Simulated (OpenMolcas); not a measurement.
# A workflow on CH4Si (SMILES C[SiH])

Aim: the energy (singlet CH4Si, HF/ANO-RCC-VTZP), then the vertical excitations (singlet CH4Si, CASSCF(2,2)/ANO-RCC-VTZP), then the vertical excitations (singlet CH4Si, MC-PDFT[ftLSDA](2,2)/ANO-RCC-VTZP), then the excited states (singlet CH4Si, CASPT2[IPEA 0.5](2,2)/ANO-RCC-VTZP) of CH4Si. 

Program for the calculation: OpenMolcas 26.06.

1 further run of the same task is left out (it didn't finish).

### Step 1. The molecule

CH4Si: 6 atoms, total charge 0, spin state singlet. As SMILES, `C[SiH]`. The shape is that of a PBE0-D4/def2-TZVP optimisation.

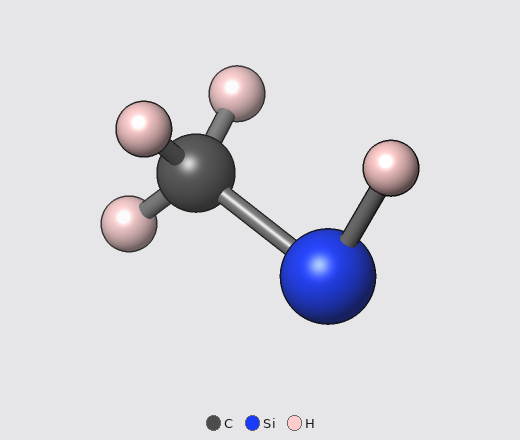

The structure, seen from a chosen angle (carbon dark grey, silicon blue, hydrogen pink).

### Step 2. The energy at HF/ANO-RCC-VTZP (DKH2, RICD fitting) (run 1)

step1.input reads:

```
&gateway
  coord
  6
  angstrom
  C       -0.093500      -0.366000      -0.370300
  Si       0.917300       0.209800       1.122300
  H       -1.156900      -0.410100      -0.102200
  H        0.215000      -1.335600      -0.763000
  H       -0.024000       0.382000      -1.170800
  H        0.142200       1.520000       1.284000
  basis = ANO-RCC-VTZP
  group = NoSym
  ricd

&seward

&scf
  prorbitals = 0
```

Started as:

```bash
$ export MOLCAS_MEM=1860
$ pymolcas step1.input > step1.log
```

The program printed (excerpt; [...] marks lines left out):

```text
--- Start Module: gateway ---
[...]
--- Stop Module: gateway /rc=_RC_ALL_IS_WELL_ ---
--- Start Module: seward ---
[...]
      Basis functions          120
--- Stop Module: seward /rc=_RC_ALL_IS_WELL_ ---
[...]
--- Start Module: scf ---
[...]
       Convergence after  10 Iterations
[...]
::    Total SCF energy                               -329.7142555027
[...]
      Total spin, S                                     0.0000000000
[...]
      Total electronic charge=   24.000000
      Total            charge=   -0.000000
[...]
      Dipole Moment (debye):
      Origin of the operator (angstrom)=    0.5388    0.0372    0.5953
                   X= -7.4177E-01               Y= -1.0851E-01               Z= -8.6017E-01           Total=  1.1410E+00
      Quadrupole Moment (debye*angstrom):
[...]
--- Stop Module: scf /rc=_RC_ALL_IS_WELL_ ---
[...]
```

It took 5.4 s on 1 thread of Intel Xeon 6975P-C (Granite Rapids), shared host.

### Step 3. The excited states at CASSCF(2,2)/ANO-RCC-VTZP (DKH2, RICD fitting, 3 states averaged) (run 2)

step2.input reads:

```
>>> EXPORT MOLCAS_PRINT=2
&GATEWAY
Coord
6
angstrom
C       -0.093500      -0.366000      -0.370300
Si       0.917300       0.209800       1.122300
H       -1.156900      -0.410100      -0.102200
H        0.215000      -1.335600      -0.763000
H       -0.024000       0.382000      -1.170800
H        0.142200       1.520000       1.284000
Basis=ANO-RCC-VTZP
Group=NoSym
RICD
&SEWARD
&RASSCF
FileOrb=$CurrDir/step1.ScfOrb
Spin=1
Nactel=2 0 0
Inactive=11
Ras2=2
CIRoot=3 3 1
OrbListing=Nothing
```

Started as:

```bash
$ export MOLCAS_MEM=1860
$ pymolcas step2.input > step2.log
```

The program printed (excerpt; [...] marks lines left out):

```text
--- Start Module: gateway ---
[...]
--- Stop Module: gateway /rc=_RC_ALL_IS_WELL_ ---
--- Start Module: seward ---
[...]
      Basis functions          120
--- Stop Module: seward /rc=_RC_ALL_IS_WELL_ ---
[...]
--- Start Module: rasscf ---
[...]
      Number of active orbitals                  2
[...]
      Spin quantum number                      0.0
[...]
      Active orbitals                            2
[...]
      Number of CSFs                             3
[...]
      Number of root(s) required                 3
[...]
      Convergence after 16 iterations
[...]
      printout of CI-coefficients larger than  0.05 for root  1
      energy=    -329.714017
      conf/sym  11     Coeff  Weight
             1  20   0.68059 0.46321
             2  ud   0.71220 0.50723
             3  02   0.17193 0.02956
[...]
      Natural orbitals and occupation numbers for root  1
      sym 1:   1.961956   0.038044
      Natural orbitals and occupation numbers for root  2
      sym 1:   0.999722   1.000278
      Natural orbitals and occupation numbers for root  3
      sym 1:   0.038044   1.961956
      ************************************************************************************************************************
      *                                                    Final results                                                     *
[...]
::    RASSCF root number  1 Total energy:   -329.71401653
::    RASSCF root number  2 Total energy:   -329.61278303
::    RASSCF root number  3 Total energy:   -329.49273261
[...]
      Total electronic charge=   24.000000
      Total            charge=   -0.000000
[...]
      Dipole Moment (debye):
      Origin of the operator (angstrom)=    0.5388    0.0372    0.5953
                   X=  4.9896E-01               Y= -1.1843E+00               Z= -3.6790E-01           Total=  1.3368E+00
      Quadrupole Moment (debye*angstrom):
[...]
--- Stop Module: rasscf /rc=_RC_ALL_IS_WELL_ ---
[...]
```

It took 9.6 s on 1 thread of Intel Xeon 6975P-C (Granite Rapids), shared host.

The roots found:

| excited state | energy (eV) |
| --- | --- |
| 1 | 2.755 |
| 2 | 6.021 |

### Step 4. The distorted shape: the excited states at MC-PDFT[ftLSDA](2,2)/ANO-RCC-VTZP (DKH2, RICD fitting, 3 states averaged) (run 3)

step3.input reads:

```
* CH4Si MC-PDFT
&GATEWAY
Coord
6
angstrom
C       -0.100471      -0.360100      -0.379844
Si       0.894466       0.202353       1.114234
H       -1.170253      -0.409951      -0.081167
H        0.236886      -1.356932      -0.754987
H       -0.041558       0.383322      -1.195180
H        0.136772       1.530491       1.282632
Basis=ANO-RCC-VTZP
Group=NoSym
RICD
&SEWARD
GridInput
Grid=UltraFine
End of Grid
&RASSCF
FileOrb=$CurrDir/step2.RasOrb
Spin=1
Nactel=2 0 0
Inactive=11
Ras2=2
CIRoot=3 3 1
OrbListing=Nothing
&MCPDFT
KSDFT=FT:LSDA
```

Started as:

```bash
$ export MOLCAS_MEM=1860
$ pymolcas step3.input > step3.log
```

The program printed:

```text
--- Start Module: gateway ---

                                              &GATEWAY

                       available to each process: 1.9 GB of memory, 1 thread

++    Symmetry information:
      ---------------------

                    Character Table for C1

                             E
                    a        1  x, y, xy, Rz, z, xz, Ry, yz, Rx, I
--

++    Basis set information:
      ----------------------

      Basis set label: C.ANO-RCC...4S3P2D1F.

      Electronic valence basis set:
      ------------------
      Associated Effective Charge   6.000000 au
      Associated Actual Charge      6.000000 au
      Nuclear Model: Point charge

      Shell  nPrim  nBasis  Cartesian Spherical Contaminant
         s      14       4        X
         p       9       3        X
         d       4       2                 X
         f       3       1                 X

      Basis set label: SI.ANO-RCC...5S4P2D1F.

      Electronic valence basis set:
      ------------------
      Associated Effective Charge  14.000000 au
      Associated Actual Charge     14.000000 au
      Nuclear Model: Point charge

      Shell  nPrim  nBasis  Cartesian Spherical Contaminant
         s      17       5        X
         p      12       4        X
         d       5       2                 X
         f       4       1                 X

      Basis set label: H.ANO-RCC...3S2P1D.

      Electronic valence basis set:
      ------------------
      Associated Effective Charge   1.000000 au
      Associated Actual Charge      1.000000 au
      Nuclear Model: Point charge

      Shell  nPrim  nBasis  Cartesian Spherical Contaminant
         s       8       3        X
         p       4       2        X
         d       3       1                 X
--

++    Molecular structure info:
      -------------------------

                    ************************************************
                    **** Cartesian Coordinates / bohr, angstrom ****
                    ************************************************

     Center  Label                x              y              z                     x              y              z
        1      C1              -0.189863      -0.680490      -0.717801             -0.100471      -0.360100      -0.379844
        2      SI2              1.690296       0.382392       2.105597              0.894466       0.202353       1.114234
        3      H3              -2.211458      -0.774695      -0.153383             -1.170253      -0.409951      -0.081167
        4      H4               0.447650      -2.564230      -1.426719              0.236886      -1.356932      -0.754987
        5      H5              -0.078533       0.724374      -2.258563             -0.041558       0.383322      -1.195180
        6      H6               0.258462       2.892209       2.423823              0.136772       1.530491       1.282632

                    ***************************************
                    *    InterNuclear Distances / bohr    *
                    ***************************************

               1 C1            2 SI2           3 H3            4 H4            5 H5            6 H6
    1 C1       0.000000
    2 SI2      3.554756        0.000000
    3 H3       2.101021        4.654624        0.000000
    4 H4       2.111270        4.764872        3.448865        0.000000
    5 H5       2.088057        4.721398        3.350874        3.432746        0.000000
    6 H6       4.778596        2.906991        5.117488        6.680957        5.170862        0.000000

                    *******************************************
                    *    InterNuclear Distances / angstrom    *
                    *******************************************

               1 C1            2 SI2           3 H3            4 H4            5 H5            6 H6
    1 C1       0.000000
    2 SI2      1.881096        0.000000
    3 H3       1.111812        2.463121        0.000000
    4 H4       1.117236        2.521462        1.825061        0.000000
    5 H5       1.104952        2.498456        1.773206        1.816531        0.000000
    6 H6       2.528724        1.538314        2.708058        3.535410        2.736302        0.000000

                    **************************************
                    *    Valence Bond Angles / degree    *
                    **************************************
                          Atom centers                 Phi
                      3 H3       1 C1       4 H4       109.92
                      3 H3       1 C1       5 H5       106.24
                      4 H4       1 C1       5 H5       109.66
--

            Nuclear Potential Energy             48.60234326 au

--- Stop Module: gateway /rc=_RC_ALL_IS_WELL_ ---

--- Start Module: seward ---

                                              &SEWARD

                       available to each process: 1.9 GB of memory, 1 thread

               SEWARD will generate:
                  Multipole Moment integrals up to order  2
[... 52 lines left out ...]
      Nuclear repulsion energy =   48.60234326
[... 40 lines left out ...]
      weights                                0.333 0.333 0.333
[... 27 lines left out ...]
                                         RASSCF iterations: Energy and convergence statistics
[... 9 lines left out ...]
      Convergence after 13 iterations
[... 7 lines left out ...]
      Note: transformation to natural orbitals
[... 2 lines left out ...]
      printout of CI-coefficients larger than  0.05 for root  1
      energy=    -329.712642
      conf/sym  11     Coeff  Weight
[... 4 lines left out ...]
      printout of CI-coefficients larger than  0.05 for root  2
      energy=    -329.611541
      conf/sym  11     Coeff  Weight
[... 4 lines left out ...]
      printout of CI-coefficients larger than  0.05 for root  3
      energy=    -329.491840
      conf/sym  11     Coeff  Weight
[... 4 lines left out ...]
      Natural orbitals and occupation numbers for root  1
[... 2 lines left out ...]
      Natural orbitals and occupation numbers for root  2
[... 2 lines left out ...]
      Natural orbitals and occupation numbers for root  3
[... 3 lines left out ...]
      *                                                    Final results                                                     *
[... 2 lines left out ...]
++    Final optimization conditions:
[... 3 lines left out ...]
      RASSCF energy for state  3                   -329.49184027
[... 9 lines left out ...]
      Final state energy(ies):
[... 2 lines left out ...]
::    RASSCF root number  1 Total energy:   -329.71264156
::    RASSCF root number  2 Total energy:   -329.61154138
::    RASSCF root number  3 Total energy:   -329.49184027
      Von Neumann Entropy (Root   1) =  0.13661
[... 28 lines left out ...]
      Dipole Moment (debye):
[... 50 lines left out ...]
      Von Neumann Entropy (Root   2) =  1.00000
[... 28 lines left out ...]
      Dipole Moment (debye):
[... 48 lines left out ...]
      Von Neumann Entropy (Root   3) =  0.13661
[... 28 lines left out ...]
      Dipole Moment (debye):
[... 49 lines left out ...]
      Natural orbitals for root   1 are written to the RASORB.1 file
      Natural orbitals for root   2 are written to the RASORB.2 file
      Natural orbitals for root   3 are written to the RASORB.3 file
      Spin density orbitals for root   1 are written to the SPDORB.1 file
      Spin density orbitals for root   2 are written to the SPDORB.2 file
      Spin density orbitals for root   3 are written to the SPDORB.3 file
[... 12 lines left out ...]
 ###    WARNING: Deprecation warning: KSDF should be replaced                ###
[... 38 lines left out ...]
      Cholesky decomposition                     On
      Type of calculation                        MC-PDFT
      On-Top Functional                          FT:LSDA
      Exchange scaling factor                    1.00
      Correlation scaling factor                 1.00
      Wave function energy weight                0.00
--

      Numerical integration parameters
      --------------------------------
      Radial quadrature type:                         MHL
      Size of radial grid:                            99
      Lebedev angular grid:                           41
      Angular grid pruned with the crowding factor:  1.00E+10
                                 and fading factor:  1.00E+01
      Screening threshold for integral computation:   1.00E-11
      Radial quadrature accuracy:                     1.00E-25
      Maximum batch size:                             128
      AO values are stored on disk

++    DFT functional specifications:
      ------------------------------
      Using Libxc version: 6.2.2
      Please cite the following reference:
      S. Lehtola, C. Steigemann, M. J.T. Oliveira, and M. A.L. Marques.,  SoftwareX 7, 1–5 (2018) doi:10.1016/j.softx.2017.11.002

      * Slater exchange
        - P. A. M. Dirac.,  Math. Proc. Cambridge Philos. Soc. 26, 376 (1930) doi:10.1017/S0305004100016108
        - F. Bloch.,  Z. Phys. 57, 545 (1929) doi:10.1007/BF01340281
      * Vosko, Wilk & Nusair (VWN5_RPA)
--
   File JOBOLD not found -- use JOBIPH.
      The MO-coefficients are taken from the file:
      JOBIPH
 Reference MC-SCF energies taken from JOBIPH

++    MC-PDFT RESULTS, STATE 0001
      ---------------------------

      MCSCF reference energy                                             -329.71264156

      Integrated total density:                                                 24.000
      Integrated alpha density before functional transformation:                12.000
      Integrated  beta density before functional transformation:                12.000
      Integrated alpha density  after functional transformation:                13.697
      Integrated  beta density  after functional transformation:                10.303
      Integrated alpha tau     before functional transformation:                 0.000
      Integrated  beta tau     before functional transformation:                 0.000
      Integrated alpha tau      after functional transformation:                 0.000
      Integrated  beta tau      after functional transformation:                 0.000
      NOTE:
      Densities after transformation are intermediate quantities
      and should not be interpreted as real spin densities

      Exchange energy scaling factor                                          1.000000
      Correlation energy scaling factor                                       1.000000

      Integrated alpha exchange energy                                      -14.557205
      Integrated beta  exchange energy                                      -10.169036
      Integrated  correlation   energy                                       -2.118526

      Nuclear Repulsion energy                                             48.60234326
      CASSCF contribution energy                                         -302.70104275
      On-top energy                                                       -26.84476656

      Total MCPDFT energy for state   1                                  -329.54580931
--

++    MC-PDFT RESULTS, STATE 0002
      ---------------------------

      MCSCF reference energy                                             -329.61154138

      Integrated total density:                                                 24.000
      Integrated alpha density before functional transformation:                12.000
      Integrated  beta density before functional transformation:                12.000
      Integrated alpha density  after functional transformation:                13.693
      Integrated  beta density  after functional transformation:                10.307
      Integrated alpha tau     before functional transformation:                 0.000
      Integrated  beta tau     before functional transformation:                 0.000
      Integrated alpha tau      after functional transformation:                 0.000
      Integrated  beta tau      after functional transformation:                 0.000
      NOTE:
      Densities after transformation are intermediate quantities
      and should not be interpreted as real spin densities

      Exchange energy scaling factor                                          1.000000
      Correlation energy scaling factor                                       1.000000

      Integrated alpha exchange energy                                      -14.516982
      Integrated beta  exchange energy                                      -10.146085
      Integrated  correlation   energy                                       -2.111187

      Nuclear Repulsion energy                                             48.60234326
      CASSCF contribution energy                                         -302.70567490
      On-top energy                                                       -26.77425384

      Total MCPDFT energy for state   2                                  -329.47992873
--

++    MC-PDFT RESULTS, STATE 0003
      ---------------------------

      MCSCF reference energy                                             -329.49184027

      Integrated total density:                                                 24.000
      Integrated alpha density before functional transformation:                12.000
      Integrated  beta density before functional transformation:                12.000
      Integrated alpha density  after functional transformation:                13.491
      Integrated  beta density  after functional transformation:                10.509
      Integrated alpha tau     before functional transformation:                 0.000
      Integrated  beta tau     before functional transformation:                 0.000
      Integrated alpha tau      after functional transformation:                 0.000
      Integrated  beta tau      after functional transformation:                 0.000
      NOTE:
      Densities after transformation are intermediate quantities
      and should not be interpreted as real spin densities

      Exchange energy scaling factor                                          1.000000
      Correlation energy scaling factor                                       1.000000

      Integrated alpha exchange energy                                      -14.445673
      Integrated beta  exchange energy                                      -10.174923
      Integrated  correlation   energy                                       -2.112448

      Nuclear Repulsion energy                                             48.60234326
      CASSCF contribution energy                                         -302.63712763
      On-top energy                                                       -26.73304417

      Total MCPDFT energy for state   3                                  -329.37017179
--

::    MCPDFT root number  1 Total energy:   -329.54580931
::    MCPDFT root number  2 Total energy:   -329.47992873
::    MCPDFT root number  3 Total energy:   -329.37017179

--- Stop Module: mcpdft /rc=_RC_ALL_IS_WELL_ ---
--- Module mcpdft spent 4 seconds ---

.##################.
.# Happy landing! #.
.##################.

    Timing: Wall=12.98 User=12.05 System=0.91
```

Wall time 13 s (1 thread of Intel Xeon 6975P-C (Granite Rapids), shared host).

The roots found:

| excited state | energy (eV) |
| --- | --- |
| 1 | 1.793 |
| 2 | 4.779 |

(Part 1 of 2 ends here.)
